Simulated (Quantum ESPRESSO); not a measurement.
**CaSi3Ir: which magnetic order is lowest**

Does CaSi3Ir prefer parallel or opposed moments?

Main program and level: Quantum ESPRESSO 7.5; PBEsol; plane waves with GBRV 1.5 PBEsol potentials, no spin-orbit coupling.

### Step 1. Starting point

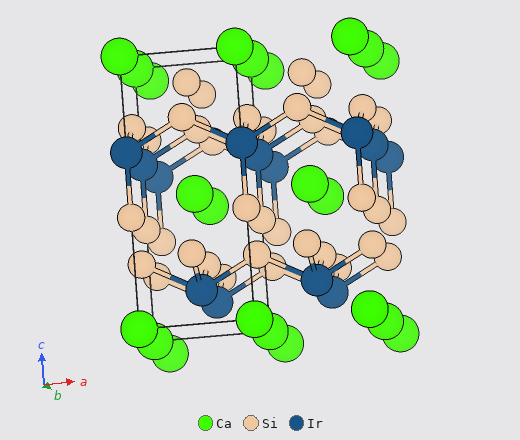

The starting structure, seen from a free direction (calcium green, silicon light orange, iridium blue). 2×2×1 cells are drawn. This picture shows the conventional cell, with its axes. Some periodic images of atoms are drawn too.

The cell comes from Materials Project 2023-11-01, a database of computed structures, and need not be the stable phase.

### Step 2. Run 1, typed as ferro +

The signs are those of the starting moments on the seeded atoms, the atoms that are given a moment.

pw.in

```
&CONTROL
  calculation = 'scf'
  prefix = 'pwscf'
  outdir = './tmp'
  pseudo_dir = './pseudo'
  disk_io = 'nowf'
/
&SYSTEM
  ibrav = 0
  celldm(1) = 8
  nat = 5
  ntyp = 3
  ecutwfc = 40
  ecutrho = 280
  nbnd = 28
  occupations = 'smearing'
  smearing = 'fd'
  degauss = 0.00734986
  nspin = 2
  starting_magnetization(1) = 0
  starting_magnetization(2) = 0
  starting_magnetization(3) = 0.0667
/
&ELECTRONS
  conv_thr = 1d-08
  electron_maxstep = 150
  mixing_beta = 0.3
/
ATOMIC_SPECIES
Ca     40.0780 ca_pbesol_v1.uspp.F.UPF
Si     28.0850 si_pbesol_v1.uspp.F.UPF
Ir    192.2170 ir_pbesol_v1.2.uspp.F.UPF
CELL_PARAMETERS alat
  -0.4947547005156    0.4947547005156    1.1676812460340
   0.4947547005156   -0.4947547005156    1.1676812460340
   0.4947547005156    0.4947547005156   -1.1676812460340
ATOMIC_POSITIONS crystal
Ca      0.9999746500    0.9999746500    0.0000000000
Si      0.4089519400    0.4089519400    0.0000000000
Si      0.2590425900    0.7590425900    0.5000000000
Si      0.7590425900    0.2590425900    0.5000000000
Ir      0.6471182400    0.6471182400    0.0000000000
K_POINTS automatic
12 12 12 0 0 0
```

The run is started by

```
$ OMP_NUM_THREADS=1 mpirun -n 4 pw.x -nk 4 -in pw.in > pw.out
```

Log:

```text
Program PWSCF v.7.5 starts

     Message from routine setup:
     using ibrav=0 with symmetry is DISCOURAGED, use correct ibrav instead

     K-points division:     npool     =       4
     Subspace diagonalization in iterative solution of the eigenvalue problem:

     G-vector sticks info
     --------------------
     sticks:   dense  smooth     PW     G-vecs:    dense   smooth      PW
     Sum        2321    1327    459                46241    20021    4151

     Using Slab Decomposition

     bravais-lattice index     =            0
     lattice parameter (alat)  =       8.0000  a.u.
     unit-cell volume          =     585.3749 (a.u.)^3
     number of atoms/cell      =            5
     number of atomic types    =            3
     number of electrons       =        37.00
     number of Kohn-Sham states=           28
     kinetic-energy cutoff     =      40.0000  Ry
     charge density cutoff     =     280.0000  Ry
     scf convergence threshold =      1.0E-08
     mixing beta               =       0.3000
     number of iterations used =            8  plain     mixing
     Exchange-correlation= SLA  PW   PSX  PSC
                           (   1   4  10   8   0   0   0)

     celldm(1)=   8.000000  celldm(2)=   0.000000  celldm(3)=   0.000000
     celldm(4)=   0.000000  celldm(5)=   0.000000  celldm(6)=   0.000000

     crystal axes: (cart. coord. in units of alat)
               a(1) = (  -0.494755   0.494755   1.167681 )
               a(2) = (   0.494755  -0.494755   1.167681 )
               a(3) = (   0.494755   0.494755  -1.167681 )

     reciprocal axes: (cart. coord. in units 2 pi/alat)
               b(1) = (  0.000000  1.010602  0.428199 )
               b(2) = (  1.010602  0.000000  0.428199 )
               b(3) = (  1.010602  1.010602  0.000000 )

     PseudoPot. # 1 for Ca read from file:
     ca_pbesol_v1.uspp.F.UPF
     Pseudo is Ultrasoft + core correction, Zval = 10.0
     Generated by new atomic code, or converted to UPF format
     Using radial grid of  845 points,  6 beta functions with:
                l(1) =   0
                l(2) =   0
                l(3) =   1
                l(4) =   1
                l(5) =   2
                l(6) =   2
     Q(r) pseudized with  8 coefficients,  rinner =    1.500   1.500   1.500
                                                       1.500   1.500

     PseudoPot. # 2 for Si read from file:
     si_pbesol_v1.uspp.F.UPF
     Pseudo is Ultrasoft + core correction, Zval =  4.0
     Generated by new atomic code, or converted to UPF format
     Using radial grid of  899 points,  6 beta functions with:
                l(1) =   0
                l(2) =   0
                l(3) =   1
                l(4) =   1
                l(5) =   2
                l(6) =   2
     Q(r) pseudized with  8 coefficients,  rinner =    0.900   0.900   0.900
                                                       0.900   0.900

     PseudoPot. # 3 for Ir read from file:
     ir_pbesol_v1.2.uspp.F.UPF
     Pseudo is Ultrasoft + core correction, Zval = 15.0
     Generated by new atomic code, or converted to UPF format
     Using radial grid of  983 points,  7 beta functions with:
                l(1) =   0
                l(2) =   0
                l(3) =   1
                l(4) =   1
                l(5) =   1
                l(6) =   2
                l(7) =   2
     Q(r) pseudized with  8 coefficients,  rinner =    1.400   1.400   1.400
                                                       1.400   1.400

     atomic species   valence    mass     pseudopotential
     Ca               10.00    40.07800     Ca( 1.00)
     Si                4.00    28.08500     Si( 1.00)
     Ir               15.00   192.21700     Ir( 1.00)

     Starting magnetic structure
     atomic species   magnetization
     Ca              0.000
     Si              0.000
     Ir              0.067

      8 Sym. Ops. (no inversion) found

   Cartesian axes

     site n.     atom                  positions (alat units)
         1        Ca     tau(   1) = (  -0.0000000  -0.0000000   2.3353033  )
         2        Si     tau(   2) = (  -0.0000000  -0.0000000   0.9550510  )
         3        Si     tau(   3) = (   0.4947547   0.0000000   0.6049583  )
         4        Si     tau(   4) = (   0.0000000   0.4947547   0.6049583  )
         5        Ir     tau(   5) = (   0.0000000   0.0000000   1.5112557  )

     number of k points=   163  Fermi-Dirac smearing, width (Ry)=  0.0073

     Number of k-points >= 100: set verbosity='high' to print them.

     Dense  grid:    46241 G-vectors     FFT dimensions: (  60,  60,  60)

     Smooth grid:    20021 G-vectors     FFT dimensions: (  45,  45,  45)

     Generating pointlists ...
     new r_m :   0.3016 (alat units)  2.4132 (a.u.) for type    1
     new r_m :   0.2294 (alat units)  1.8355 (a.u.) for type    2
     new r_m :   0.2294 (alat units)  1.8355 (a.u.) for type    3

     Initial potential from superposition of free atoms

     starting charge      36.4929, renormalised to      37.0000

     negative rho (up, down):  1.928E-01 1.685E-01
     Starting wfcs are   34 randomized atomic wfcs

     Self-consistent Calculation

     iteration #  1     ecut=    40.00 Ry     beta= 0.30
     Davidson diagonalization with overlap
     ethr =  1.00E-02,  avg # of iterations =  3.5

     negative rho (up, down):  1.731E-01 1.535E-01

     total energy              =    -284.88150781 Ry
     estimated scf accuracy    <       1.94454771 Ry

     total magnetization       =     0.25 Bohr mag/cell
     absolute magnetization    =     0.39 Bohr mag/cell

     iteration #  2     ecut=    40.00 Ry     beta= 0.30
     Davidson diagonalization with overlap
     ethr =  5.26E-03,  avg # of iterations =  2.0

     negative rho (up, down):  1.729E-01 1.561E-01

     total energy              =    -285.36260854 Ry
     estimated scf accuracy    <       0.80743519 Ry

     total magnetization       =     0.07 Bohr mag/cell
     absolute magnetization    =     0.15 Bohr mag/cell

     iteration #  3     ecut=    40.00 Ry     beta= 0.30
     Davidson diagonalization with overlap
     ethr =  2.18E-03,  avg # of iterations =  1.0

     negative rho (up, down):  1.641E-01 1.545E-01

     total energy              =    -285.42573924 Ry
     estimated scf accuracy    <       0.05042065 Ry

     total magnetization       =     0.08 Bohr mag/cell
     absolute magnetization    =     0.18 Bohr mag/cell

     [... further iterations left out ...]

     iteration #  9     ecut=    40.00 Ry     beta= 0.30
     Davidson diagonalization with overlap
     ethr =  2.50E-08,  avg # of iterations =  4.2

     negative rho (up, down):  1.565E-01 1.564E-01

     total energy              =    -285.43832536 Ry
     estimated scf accuracy    <       0.00002622 Ry

     total magnetization       =    -0.00 Bohr mag/cell
     absolute magnetization    =     0.00 Bohr mag/cell

     iteration # 10     ecut=    40.00 Ry     beta= 0.30
     Davidson diagonalization with overlap
     ethr =  2.50E-08,  avg # of iterations =  2.0

     negative rho (up, down):  1.564E-01 1.564E-01

     total energy              =    -285.43833037 Ry
     estimated scf accuracy    <       0.00000087 Ry

     total magnetization       =    -0.00 Bohr mag/cell
     absolute magnetization    =     0.00 Bohr mag/cell

     iteration # 11     ecut=    40.00 Ry     beta= 0.30
     Davidson diagonalization with overlap
     ethr =  2.35E-09,  avg # of iterations =  1.5

     negative rho (up, down):  1.564E-01 1.564E-01

     total energy              =    -285.43833039 Ry
     estimated scf accuracy    <       0.00000031 Ry

     total magnetization       =    -0.00 Bohr mag/cell
     absolute magnetization    =     0.00 Bohr mag/cell

     iteration # 12     ecut=    40.00 Ry     beta= 0.30
     Davidson diagonalization with overlap
     ethr =  8.36E-10,  avg # of iterations =  1.7

     negative rho (up, down):  1.564E-01 1.564E-01

     Magnetic moment per site  (integrated on atomic sphere of radius R)
     atom   1 (R=0.302)  charge=  8.5354  magn= -0.0000
     atom   2 (R=0.229)  charge=  1.8073  magn= -0.0001
     atom   3 (R=0.229)  charge=  1.7949  magn= -0.0000
     atom   4 (R=0.229)  charge=  1.7949  magn= -0.0000
     atom   5 (R=0.229)  charge= 11.5867  magn=  0.0002

     End of self-consistent calculation

     Number of k-points >= 100: set verbosity='high' to print the bands.

     the Fermi energy is    11.3350 ev

!    total energy              =    -285.43833047 Ry
     estimated scf accuracy    <          6.4E-09 Ry
     smearing contrib. (-TS)   =      -0.00436034 Ry
     internal energy E=F+TS    =    -285.43397013 Ry

     The total energy is F=E-TS. E is the sum of the following terms:
     one-electron contribution =     -82.25807851 Ry
     hartree contribution      =      59.12768036 Ry
     xc contribution           =     -75.03914617 Ry
     ewald contribution        =    -187.26442581 Ry

     total magnetization       =    -0.00 Bohr mag/cell
     absolute magnetization    =     0.00 Bohr mag/cell

     convergence has been achieved in  12 iterations

=------------------------------------------------------------------------------=
   JOB DONE.
=------------------------------------------------------------------------------=
```

Wall time 4.7 min (4 MPI ranks of Intel Xeon at 2.70GHz, shared host); peak memory 0.91 GiB.

Spin moment in the atom's sphere by atom:

| atom | spin moment in the atom's sphere (μB) |
| --- | --- |
| Ca1 | 0.0000 |
| Si2 | -0.0001 |
| Si3 | 0.0000 |
| Si4 | 0.0000 |
| Ir5 | 0.0002 |

This step gave:

| Quantity | Value |
| --- | --- |
| smearing term TS | 0.05933 eV |
| magnetization | 0 μB |
| absolute magnetization | 0 μB |
| final state | non-magnetic |

### Step 3. Run 2, typed as antiferro q=(0,0,1/2) +−

The cell is doubled to 10 atoms to hold this order. The wavevector q is in fractions of the reciprocal vectors of the crystal's primitive cell, as the cells of these inputs are built from it; moments change sign between cells as cos(2π q·R).

pw.in

```
&CONTROL
  calculation = 'scf'
  prefix = 'pwscf'
  outdir = './tmp'
  pseudo_dir = './pseudo'
  disk_io = 'nowf'
/
&SYSTEM
  ibrav = 0
  celldm(1) = 8
  nat = 10
  ntyp = 4
  ecutwfc = 40
  ecutrho = 280
  nbnd = 50
  occupations = 'smearing'
  smearing = 'fd'
  degauss = 0.00734986
  nspin = 2
  starting_magnetization(1) = 0
  starting_magnetization(2) = 0
  starting_magnetization(3) = 0.0667
  starting_magnetization(4) = -0.0667
/
&ELECTRONS
  conv_thr = 2d-08
  electron_maxstep = 150
  mixing_beta = 0.3
/
ATOMIC_SPECIES
Ca     40.0780 ca_pbesol_v1.uspp.F.UPF
Si     28.0850 si_pbesol_v1.uspp.F.UPF
Ir1   192.2170 ir_pbesol_v1.2.uspp.F.UPF
Ir2   192.2170 ir_pbesol_v1.2.uspp.F.UPF
CELL_PARAMETERS alat
  -0.4947547005156    0.4947547005156    1.1676812460340
   0.4947547005156   -0.4947547005156    1.1676812460340
   0.9895094010312    0.9895094010312   -2.3353624920680
ATOMIC_POSITIONS crystal
Ca      0.9999746500    0.9999746500    0.0000000000
Ca      0.9999746500    0.9999746500    0.5000000000
Si      0.4089519400    0.4089519400    0.0000000000
Si      0.4089519400    0.4089519400    0.5000000000
Si      0.2590425900    0.7590425900    0.2500000000
Si      0.2590425900    0.7590425900    0.7500000000
Si      0.7590425900    0.2590425900    0.2500000000
Si      0.7590425900    0.2590425900    0.7500000000
Ir1     0.6471182400    0.6471182400    0.0000000000
Ir2     0.6471182400    0.6471182400    0.5000000000
K_POINTS automatic
12 12 6 0 0 0
```

Log:

```text
[banner, memory and clock lines left out]
Program PWSCF v.7.5 starts

     Message from routine setup:
     using ibrav=0 with symmetry is DISCOURAGED, use correct ibrav instead

     bravais-lattice index     =            0
     lattice parameter (alat)  =       8.0000  a.u.
     unit-cell volume          =    1170.7499 (a.u.)^3
     number of atoms/cell      =           10
     number of atomic types    =            4
     number of electrons       =        74.00
     number of Kohn-Sham states=           50
     kinetic-energy cutoff     =      40.0000  Ry
     charge density cutoff     =     280.0000  Ry
     scf convergence threshold =      2.0E-08
     mixing beta               =       0.3000
     number of iterations used =            8  plain     mixing
     Exchange-correlation= SLA  PW   PSX  PSC
                           (   1   4  10   8   0   0   0)

     celldm(1)=   8.000000  celldm(2)=   0.000000  celldm(3)=   0.000000
     celldm(4)=   0.000000  celldm(5)=   0.000000  celldm(6)=   0.000000

     crystal axes: (cart. coord. in units of alat)
               a(1) = (  -0.494755   0.494755   1.167681 )
               a(2) = (   0.494755  -0.494755   1.167681 )
               a(3) = (   0.989509   0.989509  -2.335362 )

     reciprocal axes: (cart. coord. in units 2 pi/alat)
               b(1) = (  0.000000  1.010602  0.428199 )
               b(2) = (  1.010602  0.000000  0.428199 )
               b(3) = (  0.505301  0.505301  0.000000 )

     PseudoPot. # 1 for Ca read from file:
     ca_pbesol_v1.uspp.F.UPF
     Pseudo is Ultrasoft + core correction, Zval = 10.0

     PseudoPot. # 2 for Si read from file:
     si_pbesol_v1.uspp.F.UPF
     Pseudo is Ultrasoft + core correction, Zval =  4.0

     PseudoPot. # 3 for Ir read from file:
     ir_pbesol_v1.2.uspp.F.UPF
     Pseudo is Ultrasoft + core correction, Zval = 15.0

     PseudoPot. # 4 for Ir read from file:
     ir_pbesol_v1.2.uspp.F.UPF
     Pseudo is Ultrasoft + core correction, Zval = 15.0

     atomic species   valence    mass     pseudopotential
     Ca               10.00    40.07800     Ca( 1.00)
     Si                4.00    28.08500     Si( 1.00)
     Ir1              15.00   192.21700     Ir( 1.00)
     Ir2              15.00   192.21700     Ir( 1.00)

     Starting magnetic structure
     atomic species   magnetization
     Ca              0.000
     Si              0.000
     Ir1             0.067
     Ir2            -0.067

      4 Sym. Ops. (no inversion) found

   Cartesian axes

     site n.     atom                  positions (alat units)
         1        Ca     tau(   1) = (  -0.0000000  -0.0000000   2.3353033  )
         2        Ca     tau(   2) = (   0.4947547   0.4947547   1.1676220  )
         3        Si     tau(   3) = (  -0.0000000  -0.0000000   0.9550510  )
         4        Si     tau(   4) = (   0.4947547   0.4947547  -0.2126302  )
         5        Si     tau(   5) = (   0.4947547   0.0000000   0.6049583  )
         6        Si     tau(   6) = (   0.9895094   0.4947547  -0.5627229  )
         7        Si     tau(   7) = (   0.0000000   0.4947547   0.6049583  )
         8        Si     tau(   8) = (   0.4947547   0.9895094  -0.5627229  )
         9        Ir1    tau(   9) = (  -0.0000000  -0.0000000   1.5112557  )
        10        Ir2    tau(  10) = (   0.4947547   0.4947547   0.3435744  )

     number of k points=   154  Fermi-Dirac smearing, width (Ry)=  0.0073

     Number of k-points >= 100: set verbosity='high' to print them.

     Dense  grid:    92607 G-vectors     FFT dimensions: (  60,  60, 120)

     Smooth grid:    40063 G-vectors     FFT dimensions: (  45,  45,  90)

     Generating pointlists ...
     new r_m :   0.3016 (alat units)  2.4132 (a.u.) for type    1
     new r_m :   0.2294 (alat units)  1.8355 (a.u.) for type    2
     new r_m :   0.2294 (alat units)  1.8355 (a.u.) for type    3
     new r_m :   0.2294 (alat units)  1.8355 (a.u.) for type    4

     Initial potential from superposition of free atoms

     starting charge      72.9857, renormalised to      74.0000

     negative rho (up, down):  3.614E-01 3.614E-01
     Starting wfcs are   68 randomized atomic wfcs

     Self-consistent Calculation

     iteration #  1     ecut=    40.00 Ry     beta= 0.30
     Davidson diagonalization with overlap
     ethr =  1.00E-02,  avg # of iterations =  3.3

     negative rho (up, down):  3.269E-01 3.269E-01

     total energy              =    -569.79567904 Ry
     estimated scf accuracy    <       3.81059188 Ry

     total magnetization       =     0.00 Bohr mag/cell
     absolute magnetization    =     0.70 Bohr mag/cell

     iteration #  2     ecut=    40.00 Ry     beta= 0.30
     Davidson diagonalization with overlap
     ethr =  5.15E-03,  avg # of iterations =  2.0

     negative rho (up, down):  3.288E-01 3.288E-01

     total energy              =    -570.74781359 Ry
     estimated scf accuracy    <       1.45996974 Ry

     total magnetization       =     0.00 Bohr mag/cell
     absolute magnetization    =     0.33 Bohr mag/cell

     [... further iterations left out ...]

     iteration # 12     ecut=    40.00 Ry     beta= 0.30
     Davidson diagonalization with overlap
     ethr =  4.19E-10,  avg # of iterations =  4.0

     negative rho (up, down):  3.128E-01 3.128E-01

     total energy              =    -570.87666088 Ry
     estimated scf accuracy    <       0.00000010 Ry

     total magnetization       =    -0.00 Bohr mag/cell
     absolute magnetization    =     0.00 Bohr mag/cell

     iteration # 13     ecut=    40.00 Ry     beta= 0.30
     Davidson diagonalization with overlap
     ethr =  1.31E-10,  avg # of iterations =  2.4

     negative rho (up, down):  3.128E-01 3.128E-01

     Magnetic moment per site  (integrated on atomic sphere of radius R)
     atom   1 (R=0.302)  charge=  8.5354  magn= -0.0000
     atom   2 (R=0.302)  charge=  8.5354  magn=  0.0000
     atom   3 (R=0.229)  charge=  1.8073  magn= -0.0000
     atom   4 (R=0.229)  charge=  1.8073  magn=  0.0000
     atom   5 (R=0.229)  charge=  1.7949  magn=  0.0000
     atom   6 (R=0.229)  charge=  1.7949  magn=  0.0000
     atom   7 (R=0.229)  charge=  1.7949  magn=  0.0000
     atom   8 (R=0.229)  charge=  1.7949  magn=  0.0000
     atom   9 (R=0.229)  charge= 11.5867  magn=  0.0001
     atom  10 (R=0.229)  charge= 11.5867  magn= -0.0001

     End of self-consistent calculation

     Number of k-points >= 100: set verbosity='high' to print the bands.

     the Fermi energy is    11.3350 ev

!    total energy              =    -570.87666094 Ry
     estimated scf accuracy    <          9.2E-09 Ry
     smearing contrib. (-TS)   =      -0.00872055 Ry
     internal energy E=F+TS    =    -570.86794039 Ry

     The total energy is F=E-TS. E is the sum of the following terms:
     one-electron contribution =    -164.51698689 Ry
     hartree contribution      =     118.25622056 Ry
     xc contribution           =    -150.07832244 Ry
     ewald contribution        =    -374.52885162 Ry

     total magnetization       =    -0.00 Bohr mag/cell
     absolute magnetization    =     0.00 Bohr mag/cell

     convergence has been achieved in  13 iterations
```

Run time: 18 min. Hardware: 4 MPI ranks; peak memory 2.2 GiB; 73 min of CPU time.

Spin moment in the atom's sphere by atom:

| atom | spin moment in the atom's sphere (μB) |
| --- | --- |
| Ca1 | 0.0000 |
| Ca2 | 0.0000 |
| Si3 | 0.0000 |
| Si4 | 0.0000 |
| Si5 | 0.0000 |
| Si6 | 0.0000 |
| Si7 | 0.0000 |
| Si8 | 0.0000 |
| Ir9 | 0.0001 |
| Ir10 | -0.0001 |

Numbers from this step:

| Item | Value |
| --- | --- |
| smearing term TS | 0.1186 eV |
| magnetization | 0 μB |
| absolute magnetization | 0 μB |
| final state | non-magnetic |

### Step 4. The states side by side

An order is kept where moments of 0.15 μB or more survive with the typed signs; meshes match where a doubled cell samples the same k points as the first cell.

Orders:

| start | final state | typed order kept | energy over the lowest (meV a seeded atom) | largest site moment (μB) | net moment (μB a cell of the first run) | mesh matched | CPU time (s) |
| --- | --- | --- | --- | --- | --- | --- | --- |
| ferro + | non-magnetic | no | 0 | 0 | 0 | yes | 1117 |
| antiferro q=(0,0,1/2) +- | non-magnetic | no | 0 | 0 | 0 | yes | 4371 |

### Step 5. Outcome

```yaml
lowest_state_found: non-magnetic (from ferro + and antiferro q=(0,0,1/2) +-)
largest_site_moment: 0 μB
```

In words: The lowest state carries no moment, and no start kept one. This is the lowest of 2 collinear or spinless starts, no proof of the ground state. Energies are free energies at an electronic temperature of 1160 K, which lowers moments and differences where the moments are itinerant.

[Logs and program files are shortened in this print: banners, set-up blocks, solver, clock and traceback lines can be left out without a mark of their own.]

[Logs are printed without paths, hosts, clocks, repeated set-up lines and the standing remarks that a program may print on its own settings, such as how far it seeks lower states.]

[Hosts, paths, dates, database ids (printed as entryN), source tags and the programs' standing remarks are cut or masked in the printed files.]

[Where a cell is said to come from a database of computed structures, the database is the Materials Project.]
